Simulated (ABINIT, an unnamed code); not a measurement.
**CaO2 (I4/mmm): G0W0 with ABINIT, start to end**

How does a plane-wave GW calculation on CaO2 (I4/mmm) run from the first input to the gap?

Program: ABINIT 10.8.3. Level of theory: PBEsol and many-body steps on it, plane waves. Results are calculated unless marked as measured.

## 1. The structure

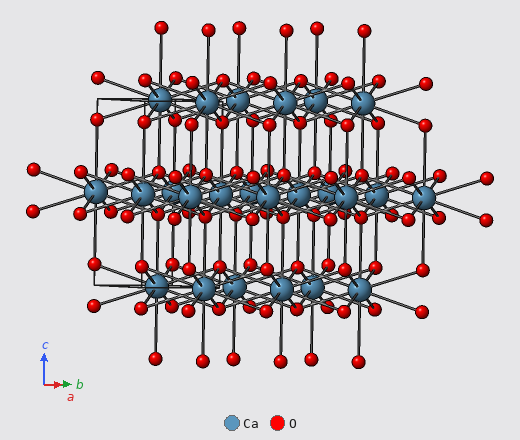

The cell as given, slightly off an axis (calcium blue, oxygen red). 2×3×1 cells are drawn. This picture shows the conventional cell, with its axes. Some periodic images of atoms are drawn too.

As a file:

```cif
data_structure
_symmetry_space_group_name_H-M 'I4/mmm'
_symmetry_Int_Tables_number 139
_cell_length_a 3.2802
_cell_length_b 3.2802
_cell_length_c 6.7151
_cell_angle_alpha 90.000
_cell_angle_beta 90.000
_cell_angle_gamma 90.000
_cell_volume 72.25
loop_
_atom_site_label
_atom_site_type_symbol
_atom_site_symmetry_multiplicity
_atom_site_Wyckoff_symbol
_atom_site_fract_x
_atom_site_fract_y
_atom_site_fract_z
_atom_site_occupancy
Ca1 Ca 2 b 0.50000 0.50000 0.00000 1
O1 O 4 e 0.50000 0.50000 0.38795 1
```

The cell and positions are those that the Materials Project relaxed with its own functionals (PBE, PBE+U or r2SCAN), kept fixed.

## 2. Ground state

This step: ABINIT 10.8.3; DFT, PBEsol, plane waves, norm-conserving pseudopotentials.

The ground-state density comes first.

Contents of run.abi:

```
acell 3*1.0 Angstrom
rprim 
  -1.640122151100 1.640122151100 3.357568460000
  1.640122151100 -1.640122151100 3.357568460000
  1.640122151100 1.640122151100 -3.357568460000
ntypat 2
znucl 20 8
natom 3
typat 1 2 2
xred 
  0.500000000000 0.500000000000 0.000000000000
  0.887950980000 0.887950980000 0.000000000000
  0.112049020000 0.112049020000 0.000000000000
pp_dirpath "pseudos"
pseudos "Ca.upf, O.upf"
ecut 36
ngkpt 8 8 8
nshiftk 1
shiftk 0 0 0
kptopt 1
chksymbreak 0
nband 16
occopt 1
tolvrs 1e-10
nstep 60
prtwf 0
optforces 0
optstress 0
indata_prefix "in"
outdata_prefix "out"
tmpdata_prefix "tmp"
```

Started as:

```console
$ OMP_NUM_THREADS=1 mpirun -n 4 abinit run.abi > log
```

Numbers of over 12 decimals in the logs are rounded to 6 here.

The program printed:

```text
.Version 10.8.3 of ABINIT. v10.8.2 released Aug 2026.

 Symmetries : space group I4/m m m (#139); Bravais tI (body-center tetrag.)
================================================================================
 Values of the parameters that define the memory need of the present run
     intxc =       0    ionmov =       0      iscf =       7    lmnmax =       6
     lnmax =       6     mgfft =      45  mpssoang =       3    mqgrid =    3001
     natom =       3  nloc_mem =       1    nspden =       1   nspinor =       1
    nsppol =       1      nsym =      16    n1xccc =    2501    ntypat =       2
    occopt =       1   xclevel =       2
-    mband =          16        mffmem =           1         mkmem =          15
       mpw =        2540          nfft =       91125          nkpt =          59
================================================================================
  Rough estimation (10% accuracy) of disk space for files :
================================================================================

--------------------------------------------------------------------------------
------------- Echo of variables that govern the present computation ------------
--------------------------------------------------------------------------------
 -outvars: echo values of preprocessed input variables --------
            acell      1.8897261259E+00  1.8897261259E+00  1.8897261259E+00 Bohr

      chksymbreak           0
             ecut      3.60000000E+01 Hartree
-          fftalg         312

              ixc     -116133
              kpt      0.00000000E+00  0.00000000E+00  0.00000000E+00
                       1.25000000E-01  0.00000000E+00  0.00000000E+00
                       2.50000000E-01  0.00000000E+00  0.00000000E+00
                       3.75000000E-01  0.00000000E+00  0.00000000E+00
                       5.00000000E-01  0.00000000E+00  0.00000000E+00
                       1.25000000E-01  1.25000000E-01  0.00000000E+00
                       2.50000000E-01  1.25000000E-01  0.00000000E+00
                       3.75000000E-01  1.25000000E-01  0.00000000E+00
                       5.00000000E-01  1.25000000E-01  0.00000000E+00
   [... 39 further rows ...]
                       5.00000000E-01  5.00000000E-01  2.50000000E-01
                      -3.75000000E-01  5.00000000E-01  2.50000000E-01
                       outvar_i_n : Printing only first  50 k-points.
         kptrlatt        8    0    0      0    8    0      0    0    8
          kptrlen      4.95901069E+01
P           mkmem          15
            natom           3
            nband          16
            ngfft          45      45      45
             nkpt          59
            nstep          60
             nsym          16
           ntypat           2
              occ      2.000000  2.000000  2.000000  2.000000  2.000000  2.000000
                       2.000000  2.000000  2.000000  2.000000  2.000000  0.000000
                       0.000000  0.000000  0.000000  0.000000
        optforces           0
        optstress           0
            prtwf           0
            rprim     -1.6401221511E+00  1.6401221511E+00  3.3575684600E+00
[...]
spgroup         139

           tolvrs      1.00000000E-10

             xred      5.0000000000E-01  5.0000000000E-01 -2.2178622564E-17
[...]
znucl       20.00000    8.00000

================================================================================

 chkinp: Checking input parameters for consistency.

================================================================================
== DATASET  1 ==================================================================
-   mpi_nproc: 4, omp_nthreads: 1 (-1 if OMP is not activated)

--- !DatasetInfo
iteration_state: {dtset: 1, }
dimensions: {natom: 3, nkpt: 59, mband: 16, nsppol: 1, nspinor: 1, nspden: 1, mpw: 2540, }
cutoff_energies: {ecut:  36.0, pawecutdg:  -1.0, }
electrons: {nelect:   2.20000000E+01, charge:   0.00000000E+00, occopt:   1.00000000E+00, tsmear:   1.00000000E-02, }

 Real(R)+Recip(G) space primitive vectors, cartesian coordinates (Bohr,Bohr^-1):
 R(1)= -3.0993817  3.0993817  6.3448848  G(1)=  0.0000000  0.1613225  0.0788036
 R(2)=  3.0993817 -3.0993817  6.3448848  G(2)=  0.1613225  0.0000000  0.0788036
 R(3)=  3.0993817  3.0993817 -6.3448848  G(3)=  0.1613225  0.1613225  0.0000000
 Unit cell volume ucvol=  2.4380009E+02 bohr^3
 Angles (23,13,12)=  1.32604999E+02  1.32604999E+02  6.92751587E+01 degrees

 getcut: wavevector=  0.0000  0.0000  0.0000  ngfft=  45  45  45
         ecut(hartree)=     36.000   => boxcut(ratio)=   2.11257

--- Pseudopotential description ------------------------------------------------
- Ca Generated using ONCVPSP code by D. R. Hamann
- 20.00000  10.00000  180301                  znucl, zion, pspdat
12 -116133 2 -1 1746                          pspcod,pspxc,lmax,lloc,mmax
     nproj     2     2     2
  pspatm : epsatm=   12.46101000
         --- l  ekb(1:nproj) -->
[...]
pspatm: atomic psp has been read  and splines computed

- O Generated using ONCVPSP code by D. R. Hamann
-  8.00000   6.00000  180301                  znucl, zion, pspdat
12 -116133 2 -1 936                           pspcod,pspxc,lmax,lloc,mmax
     nproj     2     2     1
  pspatm : epsatm=    6.22910120
         --- l  ekb(1:nproj) -->
[...]
2   -1.335834
 pspatm: atomic psp has been read  and splines computed

   5.48222673E+02                                ecore*ucvol(ha*bohr**3)
--------------------------------------------------------------------------------

_setup2: Arith. and geom. avg. npw (full set) are    2515.033    2515.018

================================================================================

--- !BeginCycle
iteration_state: {dtset: 1, }
solver: {iscf: 7, nstep: 60, nline: 4, wfoptalg: 0, }
tolerances: {tolvrs: 1.00E-10, }

     iter   Etot(hartree)      deltaE(h)  residm     vres2
 ETOT  1  -71.571912060407    -7.157E+01 1.334E-01 3.052E+02
 ETOT  2  -71.618391199345    -4.648E-02 3.365E-02 2.693E+02
 ETOT  3  -71.663197070828    -4.481E-02 6.020E-03 4.594E+00
 ETOT  4  -71.663747003735    -5.499E-04 4.076E-03 2.225E-01
 ETOT  5  -71.663773596229    -2.659E-05 3.663E-03 6.668E-03
 ETOT  6  -71.663774499765    -9.035E-07 2.758E-03 7.429E-05
 ETOT  7  -71.663774507231    -7.467E-09 2.722E-03 9.197E-07
 ETOT  8  -71.663774507374    -1.423E-10 1.472E-03 7.472E-08
 ETOT  9  -71.663774507388    -1.447E-11 1.443E-03 3.416E-09
 ETOT 10  -71.663774507388     2.416E-13 6.286E-04 1.678E-11

 At SCF step   10       vres2   =  1.68E-11 < tolvrs=  1.00E-10 =>converged.

--- !ResultsGS
iteration_state: {dtset: 1, }
comment   : Summary of ground state results
lattice_vectors:
- [ -3.0993817,   3.0993817,   6.3448848, ]
- [  3.0993817,  -3.0993817,   6.3448848, ]
- [  3.0993817,   3.0993817,  -6.3448848, ]
lattice_lengths: [   7.71167,    7.71167,    7.71167, ]
lattice_angles: [132.605, 132.605,  69.275, ] # degrees, (23, 13, 12)
lattice_volume:   2.4380009E+02
convergence: {deltae:  2.416E-13, res2:  1.678E-11, residm:  6.286E-04, diffor:  0.000E+00, }
etotal    :  -7.16637745E+01
entropy   :   0.00000000E+00
fermie    :   1.89947104E-01
cartesian_stress_tensor: null
pressure_GPa: null
xred      :
- [  5.0000E-01,   5.0000E-01,  -2.2179E-17, Ca]
- [  8.8795E-01,   8.8795E-01,  -3.9387E-17,  O]
- [  1.1205E-01,   1.1205E-01,  -4.9702E-18,  O]
cartesian_forces: null
force_length_stats: {min: null, max: null, mean: null, }

 Integrated electronic density in atomic spheres:
 ------------------------------------------------
 Atom  Sphere_radius  Integrated_density
[...]
2        2.00000          6.22291404
    3        2.00000          6.22291404
================================================================================

 ----iterations are completed or convergence reached----

 Mean square residual over all n,k,spin=   10.501E-06; max=  62.857E-05
 reduced coordinates (array xred) for    3 atoms
       0.500000000000      0.500000000000     -0.000000000000
       0.887950980000      0.887950980000     -0.000000000000
       0.112049020000      0.112049020000     -0.000000000000
 rms dE/dt=  0.0000E+00; max dE/dt=  0.0000E+00; dE/dt below (all hartree)
    1       0.000000000000      0.000000000000      0.000000000000
    2       0.000000000000      0.000000000000      0.000000000000
    3       0.000000000000      0.000000000000      0.000000000000

 cartesian coordinates (angstrom) at end:
    1     -0.000000    -0.000000     3.357568
    2     -0.000000     0.000000     5.962712
    3     -0.000000    -0.000000     0.752425
 length scales=  1.889726125908  1.889726125908  1.889726125908 bohr
              =  1.000000000000  1.000000000000  1.000000000000 angstroms
 prteigrs : about to open file out_EIG
 Fermi (or HOMO) energy (hartree) =   0.18995   Average Vxc (hartree)=  -0.40185
 Eigenvalues (hartree) for nkpt=  59  k points:
 kpt#   1, nband= 16, wtk=  0.00195, kpt=  0.0000  0.0000  0.0000 (reduced coord)
  -1.23725   -0.58574   -0.53953   -0.53718   -0.53718   -0.33263   -0.05978    0.06412
   0.06412    0.14768    0.14768    0.32297    0.35176    0.39461    0.44210    0.44607
 prteigrs : prtvol=0 or 1, do not print more k-points.

--- !EnergyTerms
iteration_state     : {dtset: 1, }
comment             : Components of total free energy in Hartree
kinetic             :  3.50881343186224E+01
hartree             :  1.47700985970115E+01
xc                  : -1.55127822716820E+01
Ewald energy        : -5.29632928566142E+01
psp_core            :  2.24865658192880E+00
local_psp           : -5.35443844515325E+01
non_local_psp       : -1.75020442512188E+00
total_energy        : -7.16637745073879E+01
total_energy_eV     : -1.95007064796542E+03
band_energy         : -6.87702255311096E+00

== END DATASET(S) ==============================================================
================================================================================

 -outvars: echo values of variables after computation  --------
           etotal     -7.1663774507E+01
            nband          16
             nkpt          59
          spgroup         139
 [... the other variables as echoed above ...]

 Calculation completed.
```

Run time: 35 s. Hardware: 4 MPI ranks of Arm Neoverse V1, shared host; peak memory 0.37 GiB; 2.3 min of CPU time.

Numbers from this step:

```
total energy               : -1950.0706 eV
gap                        : 2.769 eV
k of the valence top       : -0.375, 0.375, 0.375
k of the conduction bottom : -0.375, -0.375, 0.375
least direct gap           : 2.930 eV
```

The gap is indirect, with the least direct gap 0.16 eV higher.

(Part 1 of 3 ends here.)

[Paths, hosts, dates, memory and timing lines, banners, echoed tables and standing remarks are left out of the program output.]

[Logs are printed without paths, hosts, clocks, repeated set-up lines and the standing remarks that a program may print on its own settings, such as how far it seeks lower states.]

[Runs of the session that timed out or met a known fault of the program may be left out.]

[Hosts, paths, dates, database ids (printed as entryN), source tags and the programs' standing remarks are cut or masked in the printed files.]

[G0W0 gaps are taken among the corrected bands and points alone; a level outside them can change the order at an edge.]

[Where the unnamed code stands beside ABINIT at settings called matched, ABINIT's density can come from a denser mesh and the files from another edition; pairs whose starting gaps differed by over 0.03 eV were left out, so agreement reads better than it is.]
